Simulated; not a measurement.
# Run report: Ti2FeS4, single-point calculation (part 1 of 2)

Ti2FeS4 (7 atoms in the cell), computed with DFT PBEsol+U+J, scalar-relativistic, plane waves, PAW, U = 2 eV, J = 0.7 eV on Ti atom 1 d; U = 2 eV, J = 0.7 eV on Ti atom 2 d; U = 2 eV, J = 0.7 eV on Fe atom 3 d, spin-polarised.

The structure derives from an entry of the Crystallography Open Database. It belongs to a series of runs on one base structure; here: ferromagnetic start, free, natural orbitals of the symmetric run filled by rank. Figures and captions count atoms from 1; the log counts them from 0 in places.

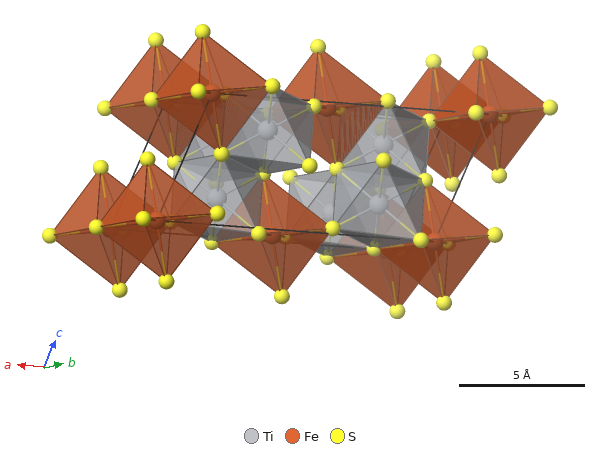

*The input geometry (polyhedral view of the cell 2 times as large as that of the calculation, set on its symmetry axes, seen at an oblique angle; polyhedra are completed across the faces of the cell).*

Key numbers

| quantity | value |
| --- | --- |
| outcome | converged |
| space group (tolerance 0.01 Å) | C2/m (12) |
| electrons treated | 64 |
| free energy | −12941.1405 eV |
| Fermi energy | 9.939 eV |
| gap on the k-point mesh | none (metallic) |
| net moment of the cell | 2.15 μB |
| integrated absolute moment | 4.35 μB |
| pressure | −6.42 GPa |
| largest force (length of the vector) | 0.570 eV/Å |
| hardware | 4 threads of Intel Xeon @ 2.50GHz (Skylake/Cascade Lake), 12 GiB of memory available, shared host |
| wall time | 33 s (CPU time 2.1 min) |
| peak memory | 0.89 GiB |

Notes

Warnings of the run: the typed occupations were not kept. The cell is under a tension of 6.4 GPa at this level, so it is not at its equilibrium volume.

Input file
```yaml
crystal:
  lattice:
    - [6.66979238, -1.71850005, 0.0]
    - [6.66979238, 1.71850005, 0.0]
    - [-2.64731115, 0.0, 5.33197475]
  atoms:
    - { symbol: Ti, position: [0.75, 0.75, 0.75], spin: 1.0 }
    - { symbol: Ti, position: [0.25, 0.25, 0.25], spin: 1.0 }
    - { symbol: Fe, position: [0.0, 0.0, 0.0], spin: 4.0 }
    - { symbol: S, position: [0.625, 0.625, 0.95833] }
    - { symbol: S, position: [0.375, 0.375, 0.04167] }
    - { symbol: S, position: [0.125, 0.125, 0.45833] }
    - { symbol: S, position: [0.875, 0.875, 0.54167] }
basis:
  ecutwfc: 420
  ecutrho_ratio: 4
kpoints:
  mp_grid: { grid: [6, 6, 4] }
hamiltonian:
  xc: pbesol
  hubbard:
    sites:
      - { site: 0, l: d, u: 2.0, j: 0.7, starting_ns: [{ spin: up, occupation_matrix: s0up }, { spin: down, occupation_matrix: s0down }] }
      - { site: 1, l: d, u: 2.0, j: 0.7, starting_ns: [{ spin: up, occupation_matrix: s1up }, { spin: down, occupation_matrix: s1down }] }
      - { site: 2, l: d, u: 2.0, j: 0.7, starting_ns: [{ spin: up, occupation_matrix: s2up }, { spin: down, occupation_matrix: s2down }] }
    occupation_matrices:
      s0up:
        matrix:
          - [0.02, 0.0, 0.0, 0.0, 0.0]
          - [0.0, 0.02, 0.0, 0.0, 0.0]
          - [0.0, 0.0, 0.75566, 0.0, -0.39709]
          - [0.0, 0.0, 0.0, 0.02, 0.0]
          - [0.0, 0.0, -0.39709, 0.0, 0.23434]
      s0down:
        matrix:
          - [0.02, 0.0, 0.0, 0.0, 0.0]
          - [0.0, 0.02, 0.0, 0.0, 0.0]
          - [0.0, 0.0, 0.02, 0.0, 0.0]
          - [0.0, 0.0, 0.0, 0.02, 0.0]
          - [0.0, 0.0, 0.0, 0.0, 0.02]
      s1up:
        matrix:
          - [0.02, 0.0, 0.0, 0.0, 0.0]
          - [0.0, 0.02, 0.0, 0.0, 0.0]
          - [0.0, 0.0, 0.75566, 0.0, -0.39709]
          - [0.0, 0.0, 0.0, 0.02, 0.0]
          - [0.0, 0.0, -0.39709, 0.0, 0.23434]
      s1down:
        matrix:
          - [0.02, 0.0, 0.0, 0.0, 0.0]
          - [0.0, 0.02, 0.0, 0.0, 0.0]
          - [0.0, 0.0, 0.02, 0.0, 0.0]
          - [0.0, 0.0, 0.0, 0.02, 0.0]
          - [0.0, 0.0, 0.0, 0.0, 0.02]
      s2up:
        matrix:
          - [0.97, 0.0, 0.0, 0.0, 0.0]
          - [0.0, 0.97, 0.0, 0.0, 0.0]
          - [0.0, 0.0, 0.97, 0.0, 0.0]
          - [0.0, 0.0, 0.0, 0.97, 0.0]
          - [0.0, 0.0, 0.0, 0.0, 0.97]
      s2down:
        matrix:
          - [0.02, 0.0, 0.0, 0.0, 0.0]
          - [0.0, 0.02, 0.0, 0.0, 0.0]
          - [0.0, 0.0, 0.96903, 0.0, 0.0304]
          - [0.0, 0.0, 0.0, 0.02, 0.0]
          - [0.0, 0.0, 0.0304, 0.0, 0.02097]
    ns_hold: { iters: 10 }
scf:
  occupations: { method: gaussian, width: 0.05 }
  lower_state_search: "off"
  max_iter: 150
output:
  forces: true
  stress: true
  eigenvalues: true
  populations: true
  hubbard: { sites: [{ site: 0, l: d }, { site: 1, l: d }, { site: 2, l: d }] }
  write_density: true
  write_potential: true
  elf: true
  volumetric_format: npy
magnetization:
  spin_polarized: true
```

Launch command:
```bash
dft run input.yaml --threads 4 --pin off --max-ram 6144MiB --backend cpu --events-out ev --progress --plain --runs-dir out
```

The program's output
```
basis.fft_grid_basis auto: the FFT boxes are laid along the combinations [[1, -1, 0], [0, 1, 0], [0, 0, 1]] of the cell's own vectors, 3.437, 6.888 and 5.953 Å long. The dense box has 24×48×40 points. Along the cell's own vectors, as sized, it would have 48×48×40, 2.00 times as many. Of the 4 symmetry operations that the crystal satisfies within crystal.symmetry.tolerance (time reversal apart; of a slab, those that keep its plane) the dense box along the cell's own vectors carries 4, and the one as laid loses 2 of those. basis.fft_grid_basis: typed keeps the cell's own vectors: state it where this run's energies or levels are differenced outside the engine with another run's, or held beside a run that keeps those vectors. Those combinations have planes normal to reciprocal vector 3, as the cell's own vectors have. Each planar average written beside output.write_density, output.write_potential has a row for each plane of the box: 40. The volumetric files lie along those combinations, not along the cell's own vectors: a cube or XSF file states them, and fields.json those of NumPy files.
Ti: projections on atomic orbitals take those of the free atom [Ne] 3s2 3p6 3d2 4s2, of charge +0.00 (hamiltonian.pseudopotentials.projection_atoms); the dataset's partial waves leave at most 4.1e-7 of an orbital's norm unspanned inside its sphere
Fe: projections on atomic orbitals take those of the free atom [Ne] 3s2 3p6 3d6 4s2, of charge +0.00 (hamiltonian.pseudopotentials.projection_atoms); the dataset's partial waves leave at most 1.1e-6 of an orbital's norm unspanned inside its sphere
S: projections on atomic orbitals take those of the free atom [Ne] 3s2 3p4, of charge +0.00 (hamiltonian.pseudopotentials.projection_atoms); the dataset's partial waves leave at most 1.6e-7 of an orbital's norm unspanned inside its sphere
Engine: dft, x86_64-unknown-linux-gnu
Pseudopotentials: kind: paw
Pseudopotential: Ti, paw, valence charge 12, recommended cutoff 420 eV (normal), Ti.paw
Pseudopotential: Fe, paw, valence charge 16, recommended cutoff 420 eV (normal), Fe.paw
Pseudopotential: S, paw, valence charge 6, recommended cutoff 420 eV (normal), S.paw
Functional definition: PBEsol
  exchange = pbesol_x
  correlation = pbesol_c
Crystal: 7 atoms, lattice volume = 122.231 Å³
Basis set: ecut = 420 eV, 2359 PW (Γ), FFT grids on a1−a2, a2, a3, exchange–correlation on 48×96×80 points (8 copies of the dense FFT grid, shifted against one another)
Bands: 42, of which v1, the nominal top of the filled ones, is band 32 counted from 1 (31 counted from 0)
Symmetry: 4 space group operations
Space group: C2/m (ITA 12), of the structure as read, at distance tolerance 5.0e-5 Å
Magnetic group: BNS 12.58 (UNI 65), of the structure as read, at distance tolerance 5.0e-5 Å
k-points: 47 of 144
Non-local potential: Ti, projectors of the file, l = 0: 3, l = 1: 2, l = 2: 3, l = 3: 1
Non-local potential: Fe, projectors of the file, l = 0: 3, l = 1: 2, l = 2: 3, l = 3: 1
Non-local potential: S, projectors of the file, l = 0: 2, l = 1: 2, l = 2: 2
PAW form: soft (Blöchl's): semilocal exchange-correlation on the pseudo side does not see the compensation charge
PAW frozen core: Ti, regenerated for the run's functional, and the local potential with it (the file was generated under x = pbe(κ = 0.804, μ = 0.2195149727645171), c = pbe(β = 0.06672455060314922))
PAW frozen core: Fe, regenerated for the run's functional, and the local potential with it (the file was generated under x = pbe(κ = 0.804, μ = 0.2195149727645171), c = pbe(β = 0.06672455060314922))
PAW frozen core: S, regenerated for the run's functional, and the local potential with it (the file was generated under x = pbe(κ = 0.804, μ = 0.2195149727645171), c = pbe(β = 0.06672455060314922))
PAW one-centre angular grid: Ti, 590 points (default); XC on 64 Gauss nodes
PAW one-centre angular grid: Fe, 590 points (default); XC on 64 Gauss nodes
PAW one-centre angular grid: S, 110 points (default); XC on 64 Gauss nodes
Initial density: superposition of atomic densities (chi_scale 0.1, normalization cell, long waves kept (reshape's long-wave potential 0.09 eV rms))
Starting moments: Σ|m| = 6 μB on 3 of 7 sites
Initial wavefunctions: pseudopotential atomic-orbital guess
Functional: x = pbesol(κ = 0.804, μ = 0.12345679012345678), c = pbesol(β = 0.046)
SCF iter   1: F=—  HF=-12943.296998 eV  |F-HF|=—  |Δ(HF+E_count)|=         —  Δρ=7.83e-2 (↑5.31e-2 ↓7.83e-2)  dr2=5.67e1  dr2_m=3.51e-1  M=5.484 μB ∫|m|=6.125 μB  β_m=0.30  ethr=3.10e-3  ⟨swp⟩=7.0  Hψ=15645  notcnv=0
preconditioner: auto → Kerker (q_TF=auto, 2.449 Å⁻¹)  [metal: Δε(μ)=0.007 eV  Ē_g=6.500 eV  σ=0.050 eV  W_gap=0.08  n_scr=38 (ndim 8)  ℏωp=21.2 eV  f_vac=0.003  D(μ)=6.35/eV (n_scr^D=62)]
spin=Collinear: Kerker preconditioning applied to the charge; magnetization (m = ρ↑ − ρ↓) channel mixes plain (no charge-response kernel on spin).
SCF iter   2: F=—  HF=-12942.146105 eV  |F-HF|=—  |Δ(HF+E_count)|=    1.15e0  Δρ=1.36e-1 (↑5.58e-2 ↓1.36e-1)  dr2=3.09e1  dr2_m=5.30e0  M=2.125 μB ∫|m|=2.693 μB  β_m=0.30  ethr=3.10e-3  ⟨swp⟩=3.5  Hψ=8966  notcnv=0  defer=232
SCF iter   3: F=—  HF=-12940.584205 eV  |F-HF|=—  |Δ(HF+E_count)|=    1.56e0  Δρ=3.55e-2 (↑2.32e-2 ↓3.55e-2)  dr2=6.44e0  dr2_m=4.28e-1  M=3.773 μB ∫|m|=4.310 μB  β_m=0.30  ethr=3.10e-3  ⟨swp⟩=3.1  Hψ=9652  notcnv=0  defer=236
SCF iter   4: F=—  HF=-12940.154918 eV  |F-HF|=—  |Δ(HF+E_count)|=   4.29e-1  Δρ=2.34e-2 (↑1.82e-2 ↓2.34e-2)  dr2=2.01e0  dr2_m=3.01e-1  M=3.493 μB ∫|m|=4.036 μB  β_m=0.30  ethr=3.10e-3  ⟨swp⟩=2.1  Hψ=5273  notcnv=0  defer=244
SCF iter   5: F=—  HF=-12939.856542 eV  |F-HF|=—  |Δ(HF+E_count)|=   2.98e-1  Δρ=1.69e-2 (↑1.69e-2 ↓1.65e-2)  dr2=1.85e-1  dr2_m=2.67e-1  M=3.126 μB ∫|m|=3.725 μB  β_m=0.30  ethr=3.10e-3  ⟨swp⟩=2.2  Hψ=6051  notcnv=0  defer=230
SCF iter   6: F=—  HF=-12939.888284 eV  |F-HF|=—  |Δ(HF+E_count)|=   3.17e-2  Δρ=1.26e-2 (↑1.26e-2 ↓1.21e-2)  dr2=8.99e-2  dr2_m=1.57e-1  M=3.063 μB ∫|m|=3.701 μB  β_m=0.30  ethr=2.89e-4  ⟨swp⟩=2.1  Hψ=4905  notcnv=0  defer=237
SCF iter   7: F=—  HF=-12939.906990 eV  |F-HF|=—  |Δ(HF+E_count)|=   1.87e-2  Δρ=9.91e-3 (↑8.97e-3 ↓9.91e-3)  dr2=3.98e-2  dr2_m=9.06e-2  M=3.040 μB ∫|m|=3.723 μB  β_m=0.30  ethr=1.41e-4  ⟨swp⟩=2.2  Hψ=5962  notcnv=0  defer=238
SCF iter   8: F=—  HF=-12939.925782 eV  |F-HF|=—  |Δ(HF+E_count)|=   1.88e-2  Δρ=7.51e-3 (↑7.40e-3 ↓7.51e-3)  dr2=5.77e-3  dr2_m=6.05e-2  M=2.967 μB ∫|m|=3.688 μB  β_m=0.30  ethr=6.21e-5  ⟨swp⟩=1.9  Hψ=4265  notcnv=0  defer=239
SCF iter   9: F=—  HF=-12939.939940 eV  |F-HF|=—  |Δ(HF+E_count)|=   1.42e-2  Δρ=6.12e-3 (↑6.09e-3 ↓6.12e-3)  dr2=4.98e-3  dr2_m=4.09e-2  M=2.904 μB ∫|m|=3.667 μB  β_m=0.30  ethr=9.02e-6  ⟨swp⟩=2.0  Hψ=7331  notcnv=0  defer=239
SCF iter  10: F=—  HF=-12939.948816 eV  |F-HF|=—  |Δ(HF+E_count)|=   8.88e-3  Δρ=4.99e-3 (↑4.99e-3 ↓4.94e-3)  dr2=1.43e-3  dr2_m=2.73e-2  M=2.859 μB ∫|m|=3.679 μB  β_m=0.30  ethr=7.79e-6  ⟨swp⟩=2.3  Hψ=4751  notcnv=0  defer=239
Mixer restart at iter 10: flushing history
spin-set hold released at iteration 10 (site moments contracting): the magnetisation degrees of freedom join the quasi-Newton model from the next iteration; the mixer history was flushed
SCF iter  11: F=—  HF=-12939.954833 eV  |F-HF|=—  |Δ(HF+E_count)|=   6.02e-3  Δρ=4.14e-3 (↑4.14e-3 ↓4.12e-3)  dr2=3.68e-4  dr2_m=1.90e-2  M=2.818 μB ∫|m|=3.699 μB  β_m=0.30  ethr=2.23e-6  ⟨swp⟩=2.1  Hψ=5191  notcnv=0  defer=239
Mixer restart at iter 11: flushing history
SCF iter  12: F=—  HF=-12940.257372 eV  |F-HF|=—  |Δ(HF+E_count)|=         —  Δρ=4.46e-3 (↑4.06e-3 ↓4.46e-3)  dr2=2.18e-3  dr2_m=1.97e-2  M=2.785 μB ∫|m|=3.674 μB  β_m=0.30  ethr=5.74e-7  ⟨swp⟩=2.9  Hψ=7045  notcnv=0  defer=239
SCF iter  13: F=—  HF=-12940.611358 eV  |F-HF|=—  |Δ(HF+E_count)|=   3.54e-1  Δρ=5.09e-3 (↑4.21e-3 ↓5.09e-3)  dr2=6.99e-3  dr2_m=2.24e-2  M=2.720 μB ∫|m|=3.658 μB  β_m=0.65  ethr=5.74e-7  ⟨swp⟩=3.0  Hψ=8781  notcnv=0  defer=245
SCF iter  14: F=—  HF=-12941.099653 eV  |F-HF|=—  |Δ(HF+E_count)|=   4.88e-1  Δρ=4.68e-3 (↑4.68e-3 ↓4.02e-3)  dr2=5.58e-3  dr2_m=1.90e-2  M=2.438 μB ∫|m|=3.789 μB  β_m=0.82  ethr=5.74e-7  ⟨swp⟩=4.3  Hψ=11973  notcnv=0  defer=260
SCF iter  15: F=—  HF=-12941.125337 eV  |F-HF|=—  |Δ(HF+E_count)|=   2.57e-2  Δρ=4.30e-3 (↑1.39e-3 ↓4.30e-3)  dr2=2.41e-2  dr2_m=8.13e-3  M=2.277 μB ∫|m|=4.009 μB  β_m=0.91  ethr=5.74e-7  ⟨swp⟩=3.1  Hψ=9575  notcnv=0  defer=276
SCF iter  16: F=—  HF=-12941.138408 eV  |F-HF|=—  |Δ(HF+E_count)|=   1.31e-2  Δρ=3.56e-3 (↑3.06e-3 ↓3.56e-3)  dr2=6.05e-2  dr2_m=1.02e-3  M=2.206 μB ∫|m|=4.083 μB  β_m=0.80  ethr=5.74e-7  ⟨swp⟩=3.2  Hψ=8944  notcnv=0  defer=279
SCF iter  17: F=—  HF=-12941.140300 eV  |F-HF|=—  |Δ(HF+E_count)|=   1.89e-3  Δρ=4.49e-3 (↑1.38e-3 ↓4.49e-3)  dr2=4.03e-2  dr2_m=3.95e-3  M=2.205 μB ∫|m|=4.234 μB  β_m=0.69  ethr=5.74e-7  ⟨swp⟩=3.1  Hψ=8857  notcnv=0  defer=288
SCF iter  18: F=—  HF=-12941.140416 eV  |F-HF|=—  |Δ(HF+E_count)|=   1.16e-4  Δρ=3.79e-3 (↑9.26e-4 ↓3.79e-3)  dr2=3.23e-2  dr2_m=2.72e-3  M=2.198 μB ∫|m|=4.266 μB  β_m=0.85  ethr=5.74e-7  ⟨swp⟩=2.1  Hψ=7831  notcnv=0  defer=297
SCF iter  19: F=—  HF=-12941.140204 eV  |F-HF|=—  |Δ(HF+E_count)|=   2.12e-4  Δρ=1.11e-3 (↑5.46e-4 ↓1.11e-3)  dr2=3.23e-3  dr2_m=2.33e-4  M=2.176 μB ∫|m|=4.303 μB  β_m=0.80  ethr=5.74e-7  ⟨swp⟩=2.5  Hψ=7381  notcnv=0  defer=293
SCF iter  20: F=—  HF=-12941.140338 eV  |F-HF|=—  |Δ(HF+E_count)|=   1.35e-4  Δρ=2.24e-4 (↑1.00e-4 ↓2.24e-4)  dr2=4.62e-5  dr2_m=1.79e-5  M=2.156 μB ∫|m|=4.331 μB  β_m=0.90  ethr=5.74e-7  ⟨swp⟩=2.0  Hψ=6856  notcnv=0  defer=292
SCF iter  21: F=—  HF=-12941.140441 eV  |F-HF|=—  |Δ(HF+E_count)|=   1.03e-4  Δρ=2.29e-4 (↑4.45e-5 ↓2.29e-4)  dr2=8.92e-5  dr2_m=1.44e-5  M=2.148 μB ∫|m|=4.349 μB  β_m=0.95  ethr=7.21e-8  ⟨swp⟩=2.0  Hψ=6627  notcnv=0  defer=290
SCF iter  22: F=—  HF=-12941.140449 eV  |F-HF|=—  |Δ(HF+E_count)|=   8.21e-6  Δρ=7.92e-5 (↑2.56e-5 ↓7.92e-5)  dr2=9.23e-6  dr2_m=1.64e-6  M=2.148 μB ∫|m|=4.350 μB  β_m=0.97  ethr=7.21e-8  ⟨swp⟩=2.0  Hψ=4602  notcnv=0  defer=290
SCF iter  23: F=—  HF=-12941.140456 eV  |F-HF|=—  |Δ(HF+E_count)|=   6.51e-6  Δρ=4.56e-5 (↑1.10e-5 ↓4.56e-5)  dr2=3.12e-6  dr2_m=5.56e-7  M=2.146 μB ∫|m|=4.354 μB  β_m=0.99  ethr=1.44e-8  ⟨swp⟩=2.0  Hψ=6553  notcnv=0  defer=290
SCF iter  24: F=—  HF=-12941.140457 eV  |F-HF|=—  |Δ(HF+E_count)|=   1.19e-6  Δρ=1.87e-5 (↑5.25e-6 ↓1.87e-5)  dr2=6.77e-7  dr2_m=6.94e-8  M=2.147 μB ∫|m|=4.353 μB  β_m=0.99  ethr=4.87e-9  ⟨swp⟩=2.2  Hψ=4981  notcnv=0  defer=290
SCF iter  25: F=-12941.140457 eV  HF=-12941.140457 eV  |F-HF|=2.18e-9  |Δ(HF+E_count)|=   2.09e-7  Δρ=3.32e-6 (↑1.92e-6 ↓3.32e-6)  dr2=1.50e-8  dr2_m=3.67e-9  M=2.147 μB ∫|m|=4.353 μB  ethr=1.56e-10  ⟨swp⟩=13.0  Hψ=27487  notcnv=0
WARN: hamiltonian.hubbard: on 2 of 6 specified blocks the occupation matrix of this SCF's result fails the test of the specified filling. At site 0 ↑ (sites count from 0 in the list of atoms of the cell that this SCF solves) the least filled combination of the orbitals specified full has occupation 0.323, and the fullest combination of the orbitals specified empty has occupation 0.323; the filling counts as kept where the first is at least 0.75 and exceeds the second by more than 0.25. The same holds at site 1 ↑. The state of this SCF's result may not hold the specified filling, though these bounds can also misjudge a state that does. This warning does not say which state is lower in energy, or whether the specified filling is a self-consistent state at all; see hamiltonian.hubbard.sites[].starting_ns, Limitations, and scf.initial_density.shell_occupations in the input reference
SCF 1 converged in 25 iterations: F = -12941.140457 eV  dr2 = 1.50e-8
  greatest PAW one-centre occupation: 1.004 electrons in one spin orbital (limit 2), on the Fe atom at site 2 (counted from 0), in its partial waves of l = 1
```

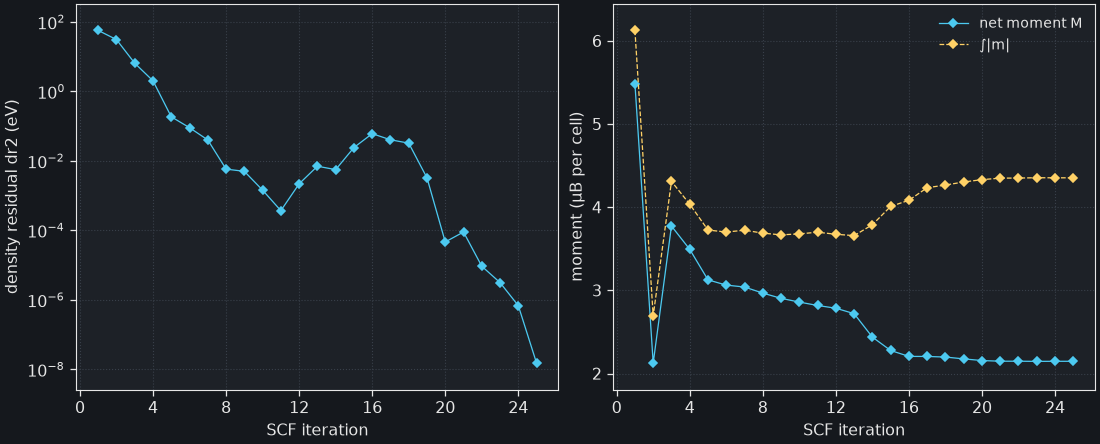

*Convergence of the self-consistent field: density residual dr2 and magnetic moment against the SCF iteration.*

The residual falls unevenly and jumps up by a factor of two or more 4 times on the way down. The net moment goes from 5.5 to 2.1 μB per cell.
